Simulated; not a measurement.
# CaSe: from ε₂ to the dielectric constant ε∞

CaSe (space group Fm3̄m, No. 225), with a = 5.912 Å. The program computed the response with PBE, from independent transitions between the bands, on a mesh of 10 × 10 × 10 k-points, with Gaussian lines of 0.17 eV full width.

By the Kramers–Kronig relation, ε₂ at all energies fixes ε₁ at zero, which with the ions held still is ε∞.

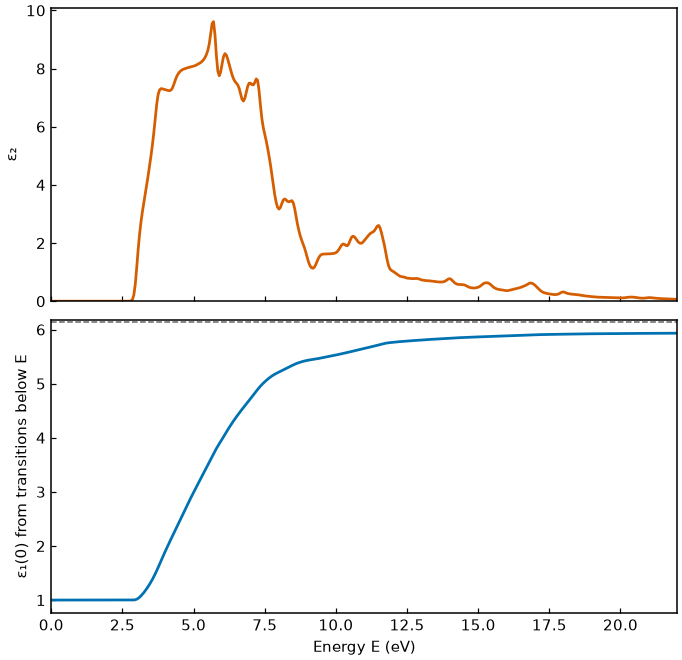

The lower curve adds up the transitions by ε₁(0) = 1 + (2/π) ∫ ε₂(E)/E dE, from zero to the energy on the axis. The dashed line marks where the run's own curve of ε₁ starts, 6.14. Half of what exceeds 1 is reached at 5.6 eV; transitions above 8 eV add 0.93. The integral ends at 5.93, so a small part comes from transitions beyond the plot. Weighted with E instead of 1/E, the same integral counts electrons: up to 22 eV it comes to 8.0 electrons for each CaSe.

Local fields, left out here, as a rule lower ε∞. The attraction between electron and hole is left out; it would move strength to lower energies. Since PBE tends to underestimate gaps, a measured ε∞ is probably lower.

Run time: 7.1 s on 4 threads of Arm Neoverse V1, shared host (SCF and optical response, PBE, CaSe, 2 atoms, k-mesh 7×7×7, cutoff 420 eV, dense mesh 10×10×10).
